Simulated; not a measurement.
## Geometry relaxation of HfTi5N6 (part 1 of 2)

The run: geometry relaxation of HfTi5N6 (12 atoms in the cell). Method and program: DFT PBE, scalar-relativistic, plane waves, PAW, no spin polarisation.

The structure was made by a generator, so it may or may not be a known phase. Figures and captions count atoms from 1; the log counts them from 0 in places.

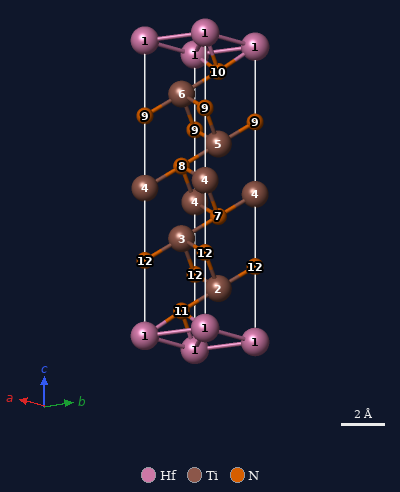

Fig. 1: The structure as given in the input (ball-and-stick view of the cell of the calculation, seen at an oblique angle; atoms are numbered from 1 in the order of the input). An atom can appear more than once, as a periodic image.

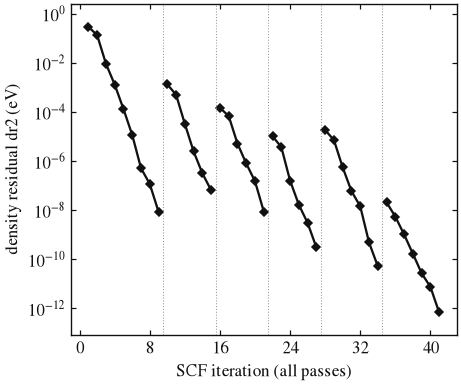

Fig. 2: Convergence of the self-consistent field: density residual dr2 against the SCF iteration. The dotted lines part the SCF passes of the relaxation: geometry steps, rejected trials and re-solves on a re-selected basis. The 6 passes take 6 to 9 iterations each, 41 in all.

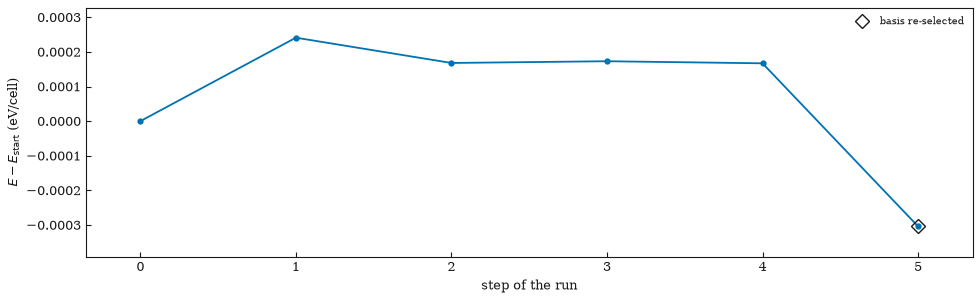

Fig. 3: Progress of the relaxation, step by step (the first geometry is step 0 here and step 1 in the log). No atom moves by more than 0.005 Å relative to the cell. Cell: a = b stay at 3.048 Å, c 14.861 → 14.878 Å (+0.1 %). Volume +0.1 %. The space group stays P-3m1 (No. 164). After 4 geometry steps the energy has risen by 0.2 meV per cell of the calculation. The largest force component goes from 0.017 to 0.00022 eV/Å. Pressure: 0.33 GPa at the start and 0.01 GPa at the end. A last SCF at the same geometry on a re-selected plane-wave basis shifts the energy by −0.5 meV per cell of the calculation.

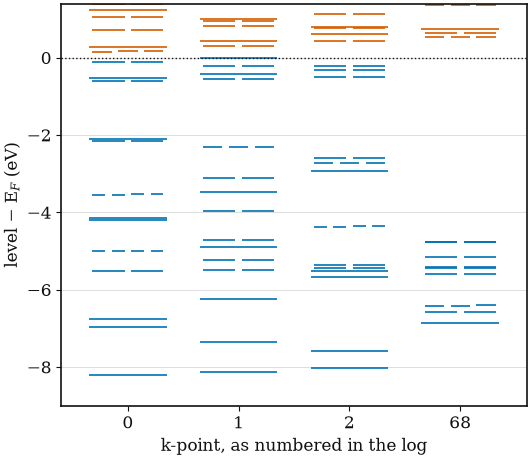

Fig. 4: Kohn–Sham levels near the Fermi level (dotted) at the few k-points that the log prints; levels within 0.02 eV of each other stand side by side. The system is metallic on the full mesh.

These pictures come from the run below.

### Input
```yaml
crystal:
  lattice:
    - [3.0477536617, 0.0, 0.0]
    - [-1.5238768309, 2.6394320955, 0.0]
    - [0.0, 0.0, 14.860794452]
  atoms:
    - { symbol: Hf, position: [0.0, 0.0, 0.0] }
    - { symbol: Ti, position: [0.3333333333, 0.6666666667, 0.1741710865] }
    - { symbol: Ti, position: [0.6666666667, 0.3333333333, 0.3363523682] }
    - { symbol: Ti, position: [0.0, 0.0, 0.5] }
    - { symbol: Ti, position: [0.3333333333, 0.6666666667, 0.6636476318] }
    - { symbol: Ti, position: [0.6666666667, 0.3333333333, 0.8258289135] }
    - { symbol: "N", position: [0.3333333333, 0.6666666667, 0.4183958479] }
    - { symbol: "N", position: [0.6666666667, 0.3333333333, 0.5816041521] }
    - { symbol: "N", position: [0.0, 0.0, 0.7448233316] }
    - { symbol: "N", position: [0.3333333333, 0.6666666667, 0.9090635045] }
    - { symbol: "N", position: [0.6666666667, 0.3333333333, 0.0909364955] }
    - { symbol: "N", position: [0.0, 0.0, 0.2551766684] }
basis:
  ecutwfc: 420
kpoints:
  mp_grid: { grid: [12, 12, 4] }
hamiltonian:
  xc: pbe
scf:
  occupations: { method: fermi_dirac, width: 0.15 }
output:
  forces: true
  stress: true
  eigenvalues: true
relax:
  adjacent_minimum: "off"
  f_tol: 0.001
  max_steps: 60
  cell: { stress_tol: 0.01 }
```

Run as:
```bash
dft run input.yaml --threads 4 --pin off --max-ram 8192MiB --backend cpu --events-out ev --progress --plain --runs-dir out
```

### The program's output
```
band count auto-derived: 72 (N_el = 116.0; filled up to band 58; 70 by the electrons, moments and atoms)
Engine: dft, x86_64-unknown-linux-gnu
Pseudopotentials: kind: paw
Pseudopotential: Hf, paw, valence charge 26, recommended cutoff 420 eV (normal), Hf.paw
Pseudopotential: Ti, paw, valence charge 12, recommended cutoff 420 eV (normal), Ti.paw
Pseudopotential: N, paw, valence charge 5, recommended cutoff 420 eV (normal), N.paw
Functional definition: PBE
  parameter kappa = 0.804
  parameter beta = 0.06672455060314922
  exchange = pbe_x(kappa = kappa, mu = beta*pi^2/3)
  correlation = pbe_c(beta = beta)
Crystal: 12 atoms, lattice volume = 119.545 Å³
Basis set: ecut = 420 eV, 2317 PW (Γ), exchange–correlation on 48×48×200 points (8 copies of the dense FFT grid, shifted against one another)
Bands: 72, of which v1, the nominal top of the filled ones, is band 58 counted from 1 (57 counted from 0)
Symmetry: 12 space group operations
Space group: P-3m1 (ITA 164), of the structure as read, at distance tolerance 4.9e-5 Å
k-points: 69 of 576
Non-local potential: Hf, projectors of the file, l = 0: 3, l = 1: 2, l = 2: 2, l = 3: 3
Non-local potential: Ti, projectors of the file, l = 0: 3, l = 1: 2, l = 2: 3, l = 3: 1
Non-local potential: N, projectors of the file, l = 0: 2, l = 1: 2, l = 2: 1
PAW form: soft (Blöchl's): semilocal exchange-correlation on the pseudo side does not see the compensation charge
PAW one-centre angular grid: Hf, 590 points (default); XC on 64 Gauss nodes
PAW one-centre angular grid: Ti, 590 points (default); XC on 64 Gauss nodes
PAW one-centre angular grid: N, 110 points (default); XC on 64 Gauss nodes
Initial density: superposition of atomic densities (neutral atoms: chi_scale 0, normalization atom), corrected by the library's trained network
Initial wavefunctions: pseudopotential atomic-orbital guess
Functional: x = pbe(κ = 0.804, μ = 0.2195149727645171), c = pbe(β = 0.06672455060314922)
SCF iter   1: F=—  HF=-30544.181913 eV  |F-HF|=—  |Δ(HF+E_count)|=         —  Δρ=4.53e-3  dr2=2.96e-1  ethr=1.77e-3  ⟨swp⟩=4.2  Hψ=15763  notcnv=0
preconditioner: auto → Kerker (q_TF=auto, 2.715 Å⁻¹)  [metal: Δε(μ)=0.005 eV  Ē_g=18.424 eV  σ=0.150 eV  W_gap=0.01  n_scr=54 (ndim 8)  ℏωp=34.6 eV  f_vac=0.000  D(μ)=4.90/eV (n_scr^D=54)]
SCF iter   2: F=—  HF=-30544.175296 eV  |F-HF|=—  |Δ(HF+E_count)|=   6.62e-3  Δρ=2.52e-3  dr2=1.35e-1  ethr=2.55e-4  ⟨swp⟩=1.0  Hψ=5727  notcnv=0
SCF iter   3: F=—  HF=-30544.170604 eV  |F-HF|=—  |Δ(HF+E_count)|=   4.69e-3  Δρ=7.79e-4  dr2=9.30e-3  ethr=1.17e-4  ⟨swp⟩=1.2  Hψ=4985  notcnv=0
SCF iter   4: F=—  HF=-30544.169790 eV  |F-HF|=—  |Δ(HF+E_count)|=   8.13e-4  Δρ=4.97e-4  dr2=1.31e-3  ethr=8.02e-6  ⟨swp⟩=2.0  Hψ=7937  notcnv=0
SCF iter   5: F=—  HF=-30544.169595 eV  |F-HF|=—  |Δ(HF+E_count)|=   1.95e-4  Δρ=2.14e-4  dr2=1.33e-4  ethr=1.13e-6  ⟨swp⟩=2.0  Hψ=5890  notcnv=0
SCF iter   6: F=—  HF=-30544.169570 eV  |F-HF|=—  |Δ(HF+E_count)|=   2.49e-5  Δρ=4.96e-5  dr2=1.16e-5  ethr=1.15e-7  ⟨swp⟩=2.4  Hψ=6889  notcnv=0
SCF iter   7: F=—  HF=-30544.169486 eV  |F-HF|=—  |Δ(HF+E_count)|=   8.47e-5  Δρ=1.54e-5  dr2=5.17e-7  ethr=9.98e-9  ⟨swp⟩=2.0  Hψ=9042  notcnv=0
SCF iter   8: F=—  HF=-30544.169485 eV  |F-HF|=—  |Δ(HF+E_count)|=   2.42e-7  Δρ=8.11e-6  dr2=1.17e-7  ethr=8.62e-11  ⟨swp⟩=6.7  Hψ=19192  notcnv=0
SCF iter   9: F=-30544.169485 eV  HF=-30544.169485 eV  |F-HF|=5.83e-9  |Δ(HF+E_count)|=   1.44e-8  Δρ=1.76e-6  dr2=8.66e-9  ethr=8.62e-11  ⟨swp⟩=4.1  Hψ=15306  notcnv=0
SCF 1 converged in 9 iterations: F = -30544.169485 eV  dr2 = 8.66e-9
  greatest PAW one-centre occupation: 0.999 electrons in one spin orbital (limit 2), on the Ti atom at site 3 (counted from 0), in its partial waves of l = 0
relax step   1: F+E_penalty+E_count = -30544.16948534 eV  Δ(F+E_penalty+E_count) = +0.000e0 eV  max|allowed force component| = 1.738e-2 eV/Å  Δτ_max = 0.0000 Å  P = +0.335 GPa  Ω = 119.545 Å³  (9 SCF iters, dr2 threshold 1.00e-7 eV, accepted)
Crystal: 12 atoms, lattice volume = 119.679 Å³
Initial density: handed on by an earlier stage of this run
Initial wavefunctions: those handed on with the density
iter 1 solved again at ethr=1.15e-6 eV; its pass at ethr=3.10e-3 eV (dr2=1.34e-3 eV) is discarded
SCF iter   1: F=—  HF=-30544.169388 eV  |F-HF|=—  |Δ(HF+E_count)|=         —  Δρ=4.09e-4  dr2=1.33e-3  ethr=1.15e-6  ⟨swp⟩=2.8  Hψ=22003  notcnv=0
preconditioner: auto → Kerker (q_TF=auto, 2.714 Å⁻¹)  [metal: Δε(μ)=0.012 eV  Ē_g=18.466 eV  σ=0.150 eV  W_gap=0.02  n_scr=54 (ndim 8)  ℏωp=34.6 eV  f_vac=0.000  D(μ)=4.90/eV (n_scr^D=54)]
SCF iter   2: F=—  HF=-30544.169362 eV  |F-HF|=—  |Δ(HF+E_count)|=   2.60e-5  Δρ=1.95e-4  dr2=5.05e-4  ethr=1.15e-6  ⟨swp⟩=1.0  Hψ=4968  notcnv=0
SCF iter   3: F=—  HF=-30544.169246 eV  |F-HF|=—  |Δ(HF+E_count)|=   1.16e-4  Δρ=4.82e-5  dr2=3.28e-5  ethr=4.35e-7  ⟨swp⟩=1.0  Hψ=4968  notcnv=0
SCF iter   4: F=—  HF=-30544.169244 eV  |F-HF|=—  |Δ(HF+E_count)|=   1.54e-6  Δρ=2.40e-5  dr2=2.47e-6  ethr=2.82e-8  ⟨swp⟩=1.7  Hψ=5285  notcnv=0
iter 5 did not close the SCF: its close was put off for the readings that it lacked (scf_convergence_deferred on its scf_iter line)
SCF iter   5: F=-30544.169243 eV  HF=-30544.169244 eV  |F-HF|=8.56e-7  |Δ(HF+E_count)|=   1.23e-7  Δρ=1.39e-5  dr2=3.18e-7  ethr=2.13e-9  ⟨swp⟩=2.0  Hψ=8997  notcnv=0
SCF iter   6: F=-30544.169244 eV  HF=-30544.169244 eV  |F-HF|=4.38e-8  |Δ(HF+E_count)|=   2.78e-7  Δρ=5.47e-6  dr2=6.46e-8  ethr=2.74e-10  ⟨swp⟩=3.3  Hψ=18623  notcnv=0
SCF 2 converged in 6 iterations: F = -30544.169244 eV  dr2 = 6.46e-8
relax step   2: F+E_penalty+E_count = -30544.16924362 eV  Δ(F+E_penalty+E_count) = +2.417e-4 eV  max|allowed force component| = 1.100e-2 eV/Å  Δτ_max = 0.0009 Å  P = +0.031 GPa  Ω = 119.679 Å³  energy of the carried Pulay correction = -4.131e-4 eV  (6 SCF iters, dr2 threshold 7.99e-7 eV, accepted)
Crystal: 12 atoms, lattice volume = 119.691 Å³
iter 1 solved again at ethr=1.27e-7 eV; its pass at ethr=3.10e-3 eV (dr2=1.47e-4 eV) is discarded
SCF iter   1: F=—  HF=-30544.169407 eV  |F-HF|=—  |Δ(HF+E_count)|=         —  Δρ=1.21e-4  dr2=1.48e-4  ethr=1.27e-7  ⟨swp⟩=2.1  Hψ=22162  notcnv=0
preconditioner: auto → Kerker (q_TF=auto, 2.714 Å⁻¹)  [metal: Δε(μ)=0.009 eV  Ē_g=18.466 eV  σ=0.150 eV  W_gap=0.02  n_scr=54 (ndim 8)  ℏωp=34.6 eV  f_vac=0.000  D(μ)=4.90/eV (n_scr^D=54)]
SCF iter   2: F=—  HF=-30544.169411 eV  |F-HF|=—  |Δ(HF+E_count)|=   3.33e-6  Δρ=6.52e-5  dr2=6.85e-5  ethr=1.27e-7  ⟨swp⟩=1.0  Hψ=4968  notcnv=0
SCF iter   3: F=—  HF=-30544.169318 eV  |F-HF|=—  |Δ(HF+E_count)|=   9.28e-5  Δρ=2.19e-5  dr2=5.19e-6  ethr=5.90e-8  ⟨swp⟩=1.0  Hψ=4970  notcnv=0
SCF iter   4: F=—  HF=-30544.169317 eV  |F-HF|=—  |Δ(HF+E_count)|=   4.41e-7  Δρ=1.27e-5  dr2=8.01e-7  ethr=4.47e-9  ⟨swp⟩=2.0  Hψ=8275  notcnv=0
SCF iter   5: F=—  HF=-30544.169317 eV  |F-HF|=—  |Δ(HF+E_count)|=   1.44e-7  Δρ=6.85e-6  dr2=1.51e-7  ethr=6.90e-10  ⟨swp⟩=2.0  Hψ=5703  notcnv=0
SCF iter   6: F=-30544.169317 eV  HF=-30544.169317 eV  |F-HF|=8.50e-9  |Δ(HF+E_count)|=   1.20e-8  Δρ=1.61e-6  dr2=8.82e-9  ethr=9.75e-11  ⟨swp⟩=4.2  Hψ=14890  notcnv=0
the search or the solves at the SCF's close seem to have found levels that the self-consistency loop had missed (the run counts 1). By its estimate they hold 1.08e-8 electrons. The energies and the density leave them out; if the run goes on with those levels, later outputs use occupations computed again with them
SCF 3 converged in 6 iterations: F = -30544.169317 eV  dr2 = 8.82e-9
relax step   3: F+E_penalty+E_count = -30544.16931716 eV  Δ(F+E_penalty+E_count) = -7.354e-5 eV  max|allowed force component| = 4.278e-3 eV/Å  Δτ_max = 0.0003 Å  P = +0.004 GPa  Ω = 119.691 Å³  energy of the carried Pulay correction = -4.501e-4 eV  (6 SCF iters, dr2 threshold 1.13e-7 eV, accepted)
Crystal: 12 atoms, lattice volume = 119.693 Å³
iter 1 solved again at ethr=9.05e-9 eV; its pass at ethr=3.10e-3 eV (dr2=1.05e-5 eV) is discarded
SCF iter   1: F=—  HF=-30544.169397 eV  |F-HF|=—  |Δ(HF+E_count)|=         —  Δρ=3.96e-5  dr2=1.03e-5  ethr=9.05e-9  ⟨swp⟩=1.1  Hψ=17793  notcnv=0
preconditioner: auto → Kerker (q_TF=auto, 2.714 Å⁻¹)  [metal: Δε(μ)=0.010 eV  Ē_g=18.467 eV  σ=0.150 eV  W_gap=0.02  n_scr=54 (ndim 8)  ℏωp=34.6 eV  f_vac=0.000  D(μ)=4.90/eV (n_scr^D=54)]
SCF iter   2: F=—  HF=-30544.169313 eV  |F-HF|=—  |Δ(HF+E_count)|=   8.49e-5  Δρ=2.00e-5  dr2=3.72e-6  ethr=8.89e-9  ⟨swp⟩=1.0  Hψ=4969  notcnv=0
SCF iter   3: F=—  HF=-30544.169312 eV  |F-HF|=—  |Δ(HF+E_count)|=   1.95e-7  Δρ=4.17e-6  dr2=1.60e-7  ethr=3.21e-9  ⟨swp⟩=1.1  Hψ=4984  notcnv=0
SCF iter   4: F=—  HF=-30544.169312 eV  |F-HF|=—  |Δ(HF+E_count)|=   5.09e-9  Δρ=2.75e-6  dr2=1.67e-8  ethr=1.38e-10  ⟨swp⟩=2.0  Hψ=7504  notcnv=0
SCF iter   5: F=—  HF=-30544.169312 eV  |F-HF|=—  |Δ(HF+E_count)|=   1.48e-8  Δρ=1.32e-6  dr2=3.03e-9  ethr=1.44e-11  ⟨swp⟩=2.6  Hψ=9154  notcnv=0
SCF iter   6: F=-30544.169312 eV  HF=-30544.169312 eV  |F-HF|=2.69e-10  |Δ(HF+E_count)|=  6.04e-10  Δρ=3.54e-7  dr2=3.04e-10  ethr=1.00e-12  ⟨swp⟩=4.0  Hψ=15038  notcnv=0
SCF 4 converged in 6 iterations: F = -30544.169312 eV  dr2 = 3.04e-10
relax step   4: F+E_penalty+E_count = -30544.16931235 eV  Δ(F+E_penalty+E_count) = +4.813e-6 eV  max|allowed force component| = 2.354e-3 eV/Å  Δτ_max = 0.0001 Å  P = -0.002 GPa  Ω = 119.693 Å³  energy of the carried Pulay correction = -4.567e-4 eV  (6 SCF iters, dr2 threshold 1.14e-9 eV, accepted)
Crystal: 12 atoms, lattice volume = 119.692 Å³
iter 1 solved again at ethr=1.61e-8 eV; its pass at ethr=3.10e-3 eV (dr2=1.87e-5 eV) is discarded
SCF iter   1: F=—  HF=-30544.169400 eV  |F-HF|=—  |Δ(HF+E_count)|=         —  Δρ=5.90e-5  dr2=1.84e-5  ethr=1.61e-8  ⟨swp⟩=1.3  Hψ=17838  notcnv=0
preconditioner: auto → Kerker (q_TF=auto, 2.714 Å⁻¹)  [metal: Δε(μ)=0.010 eV  Ē_g=18.468 eV  σ=0.150 eV  W_gap=0.02  n_scr=54 (ndim 8)  ℏωp=34.6 eV  f_vac=0.000  D(μ)=4.90/eV (n_scr^D=54)]
SCF iter   2: F=—  HF=-30544.169319 eV  |F-HF|=—  |Δ(HF+E_count)|=   8.11e-5  Δρ=3.05e-5  dr2=7.20e-6  ethr=1.59e-8  ⟨swp⟩=1.0  Hψ=4971  notcnv=0
SCF iter   3: F=—  HF=-30544.169318 eV  |F-HF|=—  |Δ(HF+E_count)|=   7.19e-7  Δρ=7.02e-6  dr2=5.51e-7  ethr=6.21e-9  ⟨swp⟩=1.4  Hψ=5100  notcnv=0
SCF iter   4: F=—  HF=-30544.169318 eV  |F-HF|=—  |Δ(HF+E_count)|=   1.42e-8  Δρ=5.57e-6  dr2=6.01e-8  ethr=4.75e-10  ⟨swp⟩=2.1  Hψ=8829  notcnv=0
SCF iter   5: F=—  HF=-30544.169318 eV  |F-HF|=—  |Δ(HF+E_count)|=   5.29e-8  Δρ=2.11e-6  dr2=1.44e-8  ethr=5.18e-11  ⟨swp⟩=2.6  Hψ=9079  notcnv=0
SCF iter   6: F=—  HF=-30544.169318 eV  |F-HF|=—  |Δ(HF+E_count)|=   1.78e-9  Δρ=6.21e-7  dr2=4.89e-10  ethr=1.24e-11  ⟨swp⟩=2.0  Hψ=5979  notcnv=0
SCF iter   7: F=-30544.169318 eV  HF=-30544.169318 eV  |F-HF|=2.91e-11  |Δ(HF+E_count)|=  1.46e-11  Δρ=1.95e-7  dr2=5.26e-11  ethr=1.00e-12  ⟨swp⟩=4.1  Hψ=15639  notcnv=0
SCF 5 converged in 7 iterations: F = -30544.169318 eV  dr2 = 5.26e-11
relax step   5: F+E_penalty+E_count = -30544.16931779 eV  Δ(F+E_penalty+E_count) = -5.446e-6 eV  max|allowed force component| = 1.746e-4 eV/Å  Δτ_max = 0.0001 Å  P = -0.000 GPa  Ω = 119.692 Å³  energy of the carried Pulay correction = -4.524e-4 eV  (7 SCF iters, dr2 threshold 3.46e-10 eV, accepted)
Initial wavefunctions: pseudopotential atomic-orbital guess (no wavefunctions were taken with the density)
iter 1 solved again at ethr=2.92e-8 eV; its pass at ethr=3.10e-3 eV (dr2=3.39e-5 eV) is discarded
```

Run time: the PBE cell relaxation behind this (12 atoms in its input) took 78 s of wall time on 4 threads of Intel Xeon at 2.7 GHz, with a peak memory of 0.9 GiB. The host was shared with other jobs. The program was a development build.
